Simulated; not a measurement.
# Relaxation around Se on the N site in AlN

Se on the N site in AlN, a crystal with space group P6₃mc: charge state −1, in a supercell of 72 atoms. The atoms were relaxed with r²SCAN.

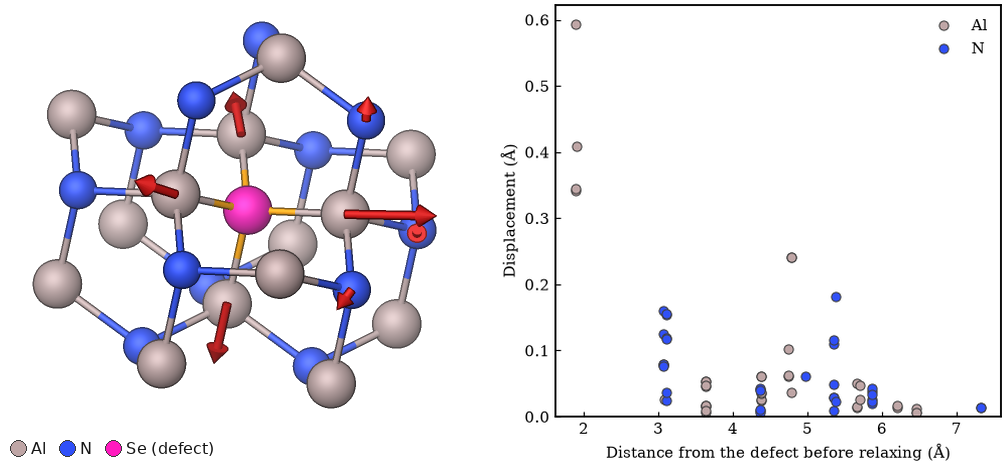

Left: the surroundings of the defect before relaxing, with arrows 3 times as long as the displacements. Right: how far each other atom moves.

The nearest neighbours of the Se atom are four Al. Their distance from it grows from 1.89 to 2.31 Å on average. They don't all do so alike: afterwards they lie between 2.27 and 2.39 Å away. The largest displacement of another atom is 0.59 Å; beyond 4.7 Å, half the shortest distance between a defect and its periodic image, no atom moves by more than 0.25 Å.

Run time: 3.2 min on 4 threads of Arm Neoverse V1, shared host (relaxation of atoms, r2SCAN, Al36SeN35, 72 atoms, charge -1, k-mesh 1×1×1, cutoff 500 eV).
